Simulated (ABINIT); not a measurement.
## Run report: PtS2, elastic calculation (part 1 of 3)

System: PtS2 (3 atoms in the cell).
Method: Kohn-Sham DFT of a periodic cell, LDA, PseudoDojo NC SR LDA v0.4.1 standard, no spin polarisation (ABINIT 10.8.3).

The structure derives from an entry of the Crystallography Open Database.

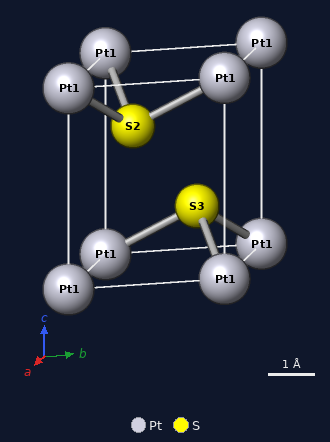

The structure as given in the input (ball-and-stick view of the cell of the calculation, seen at an oblique angle; atoms are numbered from 1 in the order of the input). An atom can appear more than once, as a periodic image. Near neighbours in the periodic cell (some may lie outside the picture): Pt has 6 S at 2.37 Å; S has 3 Pt at 2.37 Å.

## The input
```
# Datasets
ndtset 2

# Pseudopotentials
pp_dirpath "./"
pseudos "Pt.upf, S.upf"

# Structure
acell 3*1.0
rprim
     6.7333926832     0.0000000000     0.0000000000
    -3.3666963416     5.8312891153     0.0000000000
     0.0000000000     0.0000000000     8.5121588330
ntypat 2
znucl 78 16
natom 3
typat 1 2 2
chkprim 0
chksymtnons 0
tolsym 1.0e-6
xred
            0.0            0.0            0.0
            2/3            1/3   0.7369075100
            1/3            2/3   0.2630924900

# Plane-wave basis
ecut 40.0
ecutsm 0.5

# k points
ngkpt 6 6 4
nshiftk 1
shiftk 0.0 0.0 0.5

# Exchange and correlation
ixc 7

# Bands and occupations
nband 23
occopt 3
tsmear 0.00183747

# SCF cycle
nstep 80

# Output
prteig 0
prtebands 0
prtwf 0
prtden 0
prtpot 0

# Dataset 1: ground state
kptopt1 1
tolvrs1 1.0e-15
prtwf1 1
tolwfr1 1.0e-14
nbdbuf1 4
nline1 6

# Dataset 2: response at q = 0 to atomic displacements, strain
rfphon2 1
rfstrs2 3
rfatpol2 1 3
rfdir2 1 1 1
getwfk2 1
kptopt2 2
nqpt2 1
qpt2 0.0 0.0 0.0
tolvrs2 1.0e-9
```

## File mrgddb.in
```
merged_DDB
PtS2
2
runo_DS1_DDB
runo_DS2_DDB
```

## File anaddb.abi
```
ddb_filepath "merged_DDB"
output_file "anaddb.abo"
outdata_prefix "ana"
asr 1
chneut 0
dipdip 0
dieflag 0
enunit 0
elaflag 5
instrflag 1
eivec 1
nph1l 1
qph1l 0.0 0.0 0.0 1.0
```

Run on 4 threads of Intel Xeon (Sapphire Rapids), 32 GiB of memory available, shared host.

Run as:
```bash
mpirun --bind-to none -np 4 abinit run.abi > log 2>&1
mrgddb < mrgddb.in > mrgddb.log 2>&1
anaddb anaddb.abi > anaddb.log 2>&1
```

## The program's output
```
.Version 10.8.3 of ABINIT
 DATASET    1 : space group P-3 m 1 (#164); Bravais hP (primitive hexag.)
================================================================================
 Values of the parameters that define the memory need for DATASET  1.
     intxc =       0    ionmov =       0      iscf =       7    lmnmax =       8
     lnmax =       8     mgfft =      50  mpssoang =       4    mqgrid =    3001
     natom =       3  nloc_mem =       1    nspden =       1   nspinor =       1
    nsppol =       1      nsym =      12    n1xccc =    2501    ntypat =       2
    occopt =       3   xclevel =       1
       mpw =        4068          nfft =       80000          nkpt =          20
================================================================================
================================================================================

 DATASET    2 : space group P-3 m 1 (#164); Bravais hP (primitive hexag.)
================================================================================
 Values of the parameters that define the memory need for DATASET  2 (RF).
     intxc =       0      iscf =       7    lmnmax =       8     lnmax =       8
     mgfft =      50  mpssoang =       4    mqgrid =    3001     natom =       3
  nloc_mem =       1    nspden =       1   nspinor =       1    nsppol =       1
      nsym =      12    n1xccc =    2501    ntypat =       2    occopt =       3
   xclevel =       1
      nfft =       80000          nkpt =          72
================================================================================
================================================================================

--------------------------------------------------------------------------------
------------- Echo of variables that govern the present computation ------------
--------------------------------------------------------------------------------
 -outvars: echo values of preprocessed input variables --------
            acell      1.0000000000E+00  1.0000000000E+00  1.0000000000E+00 Bohr
              amu      1.95080000E+02  3.20660000E+01
          chkprim           0
      chksymtnons           0
             ecut      4.00000000E+01 Hartree
           ecutsm      5.00000000E-01 Hartree
           getwfk1          0
           getwfk2          1
              ixc           7
           jdtset        1    2
                       outvar_i_n : Printing only first  50 k-points.
           kptopt1          1
           kptopt2          2
         kptrlatt        6    0    0      0    6    0      0    0    4
          kptrlen      3.40486353E+01
            natom           3
            nband1         23
            nband2         23
           nbdbuf1          4
           nbdbuf2          2
           ndtset           2
            ngfft          40      40      50
             nkpt1         20
             nkpt2         72
            nline1          6
            nline2          4
             nqpt1          0
             nqpt2          1
            nstep          80
             nsym          12
           ntypat           2
                       prtocc : prtvol=0, do not print more k-points.
           occopt           3
        optdriver1          0
        optdriver2          1
           prtden           0
        prtebands           0
           prteig           0
            prtwf1          1
            prtwf2          0
           rfphon1          0
           rfphon2          1
           rfstrs1          0
           rfstrs2          3
            rprim      6.7333926832E+00  0.0000000000E+00  0.0000000000E+00
                      -3.3666963416E+00  5.8312891153E+00  0.0000000000E+00
                       0.0000000000E+00  0.0000000000E+00  8.5121588330E+00
           shiftk      0.00000000E+00  0.00000000E+00  5.00000000E-01
          spgroup         164
           tolsym      1.00000000E-06
           tolvrs1     1.00000000E-15
           tolvrs2     1.00000000E-09
           tolwfr1     1.00000000E-14
           tolwfr2     0.00000000E+00
           tsmear      1.83747000E-03 Hartree
            typat      1  2  2
                       outvars : Printing only first  50 k-points.
           xangst      0.0000000000E+00  0.0000000000E+00  0.0000000000E+00
                       1.7815789788E+00  1.0285951026E+00  3.3193560084E+00
                      -2.6372666699E-16  2.0571902053E+00  1.1850844585E+00
            xcart      0.0000000000E+00  0.0000000000E+00  0.0000000000E+00
                       3.3666963416E+00  1.9437630384E+00  6.2726737704E+00
                      -4.9837117272E-16  3.8875260769E+00  2.2394850626E+00
             xred      0.0000000000E+00  0.0000000000E+00  0.0000000000E+00
                       6.6666666667E-01  3.3333333333E-01  7.3690751000E-01
                       3.3333333333E-01  6.6666666667E-01  2.6309249000E-01
            znucl       78.00000   16.00000

================================================================================

 chkinp: Checking input parameters for consistency, jdtset=   1.

 chkinp: Checking input parameters for consistency, jdtset=   2.

================================================================================
== DATASET  1 ==================================================================

--- !DatasetInfo
iteration_state: {dtset: 1, }
dimensions: {natom: 3, nkpt: 20, mband: 23, nsppol: 1, nspinor: 1, nspden: 1, mpw: 4068, }
cutoff_energies: {ecut:  40.0, pawecutdg:  -1.0, }
electrons: {nelect:   3.00000000E+01, charge:   0.00000000E+00, occopt:   3.00000000E+00, tsmear:   1.83747000E-03, }
meta: {optdriver: 0, ionmov: 0, optcell: 0, iscf: 7, paral_kgb: 0, }
...

 Exchange-correlation functional for the present dataset will be:
  LDA: Perdew-Wang 92 LSD fit to Ceperley-Alder data - ixc=7
  J.P.Perdew and Y.Wang, PRB 45, 13244 (1992)

 Real(R)+Recip(G) space primitive vectors, cartesian coordinates (Bohr,Bohr^-1):
 R(1)=  6.7333927  0.0000000  0.0000000  G(1)=  0.1485135  0.0857443  0.0000000
 R(2)= -3.3666963  5.8312891  0.0000000  G(2)=  0.0000000  0.1714887  0.0000000
 R(3)=  0.0000000  0.0000000  8.5121588  G(3)=  0.0000000  0.0000000  0.1174790
 Unit cell volume ucvol=  3.3422446E+02 bohr^3
 Angles (23,13,12)=  9.00000000E+01  9.00000000E+01  1.20000000E+02 degrees

 getcut: wavevector=  0.0000  0.0000  0.0000  ngfft=  40  40  50
         ecut(hartree)=     40.000   => boxcut(ratio)=   2.06317

--- Pseudopotential description ------------------------------------------------
- pspini: atom type   1  psp file is ./Pt.upf
  78.00000  18.00000  180309                  znucl, zion, pspdat
12 -1012 3 -1 1340                            pspcod,pspxc,lmax,lloc,mmax
     nproj     2     2     2     2

- pspini: atom type   2  psp file is ./S.upf
  16.00000   6.00000  180309                  znucl, zion, pspdat
12 -1012 2 -1 1132                            pspcod,pspxc,lmax,lloc,mmax
     nproj     2     2     2     0

   1.31476878E+03                                ecore*ucvol(ha*bohr**3)
--------------------------------------------------------------------------------

================================================================================

--- !BeginCycle
iteration_state: {dtset: 1, }
solver: {iscf: 7, nstep: 80, nline: 6, wfoptalg: 0, }
tolerances: {tolwfr: 1.00E-14, tolvrs: 1.00E-15, }
...

     iter   Etot(hartree)      deltaE(h)  residm     vres2
 ETOT  1  -152.65536263066    -1.527E+02 4.050E-02 1.059E+03
 ETOT  2  -152.44314074473     2.122E-01 2.902E-05 2.793E+03
 ETOT  3  -152.85237621894    -4.092E-01 3.696E-03 2.492E+00
 ETOT  4  -152.85283689765    -4.607E-04 2.534E-06 7.662E-02
 ETOT  5  -152.85284122778    -4.330E-06 1.922E-07 1.469E-02
 ETOT  6  -152.85284322500    -1.997E-06 1.762E-08 9.605E-05
 ETOT  7  -152.85284323963    -1.463E-08 2.063E-10 8.660E-06
 ETOT  8  -152.85284324154    -1.918E-09 1.546E-11 5.904E-08
 ETOT  9  -152.85284324155    -6.963E-12 1.370E-13 2.210E-09
 ETOT 10  -152.85284324155     2.842E-14 9.562E-15 1.687E-10
 ETOT 11  -152.85284324155     1.165E-12 9.296E-15 7.894E-12
 ETOT 12  -152.85284324155    -8.527E-14 9.623E-15 3.157E-13
 ETOT 13  -152.85284324155    -4.775E-12 9.638E-15 9.534E-15
 ETOT 14  -152.85284324155     1.677E-12 9.643E-15 8.613E-17

 At SCF step   14  max residual=  9.64E-15 < tolwfr=  1.00E-14 AND vres2   =  8.61E-17 < tolvrs=  1.00E-15 =>converged.

 Cartesian components of stress tensor (hartree/bohr^3)
  sigma(1 1)=  4.60576328E-06  sigma(3 2)=  0.00000000E+00
  sigma(2 2)=  4.60577139E-06  sigma(3 1)=  0.00000000E+00
  sigma(3 3)= -2.09580850E-05  sigma(2 1)=  0.00000000E+00

--- !ResultsGS
iteration_state: {dtset: 1, }
comment   : Summary of ground state results
lattice_vectors:
- [  6.7333927,   0.0000000,   0.0000000, ]
- [ -3.3666963,   5.8312891,   0.0000000, ]
- [  0.0000000,   0.0000000,   8.5121588, ]
lattice_lengths: [   6.73339,    6.73339,    8.51216, ]
lattice_angles: [ 90.000,  90.000, 120.000, ] # degrees, (23, 13, 12)
lattice_volume:   3.3422446E+02
convergence: {deltae:  1.677E-12, res2:  8.613E-17, residm:  9.643E-15, diffor: null, }
etotal    :  -1.52852843E+02
entropy   :   0.00000000E+00
fermie    :   3.50252014E-01
cartesian_stress_tensor: # hartree/bohr^3
- [  4.60576328E-06,   0.00000000E+00,   0.00000000E+00, ]
- [  0.00000000E+00,   4.60577139E-06,   0.00000000E+00, ]
- [  0.00000000E+00,   0.00000000E+00,  -2.09580850E-05, ]
pressure_GPa:   1.1520E-01
xred      :
- [  0.0000E+00,   0.0000E+00,   0.0000E+00, Pt]
- [  6.6667E-01,   3.3333E-01,   7.3691E-01,  S]
- [  3.3333E-01,   6.6667E-01,   2.6309E-01,  S]
cartesian_forces: # hartree/bohr
- [ -0.00000000E+00,   7.88067228E-27,  -0.00000000E+00, ]
- [  1.02372936E-26,   1.97016807E-27,   8.27220384E-04, ]
- [ -1.02372936E-26,  -9.85084035E-27,  -8.27220384E-04, ]
force_length_stats: {min:   7.88067228E-27, max:   8.27220384E-04, mean:   5.51480256E-04, }
...

 Integrated electronic density in atomic spheres:
 ------------------------------------------------
 Atom  Sphere_radius  Integrated_density
    1        2.00000         14.47884658
    2        2.00000          3.87761959
    3        2.00000          3.87761959
================================================================================

 ----iterations are completed or convergence reached----

 Mean square residual over all n,k,spin=   35.083E-16; max=  96.429E-16
 reduced coordinates (array xred) for    3 atoms
       0.000000000000      0.000000000000      0.000000000000
       0.666666666667      0.333333333333      0.736907510000
       0.333333333333      0.666666666667      0.263092490000
 rms dE/dt=  3.3194E-03; max dE/dt=  7.0414E-03; dE/dt below (all hartree)
    1       0.000000000000      0.000000000000      0.000000000000
    2      -0.000000000000      0.000000000000     -0.007041431297
    3       0.000000000000      0.000000000000      0.007041431297

 cartesian coordinates (angstrom) at end:
    1      0.00000000000000     0.00000000000000     0.00000000000000
    2      1.78157897879658     1.02859510263668     3.31935600844661
    3     -0.00000000000000     2.05719020527336     1.18508445850780

 cartesian forces (hartree/bohr) at end:
    1     -0.00000000000000     0.00000000000000    -0.00000000000000
    2      0.00000000000000     0.00000000000000     0.00082722038384
    3     -0.00000000000000    -0.00000000000000    -0.00082722038384
 frms,max,avg= 3.8995543E-04 8.2722038E-04   0.000E+00  0.000E+00  0.000E+00 h/b
```
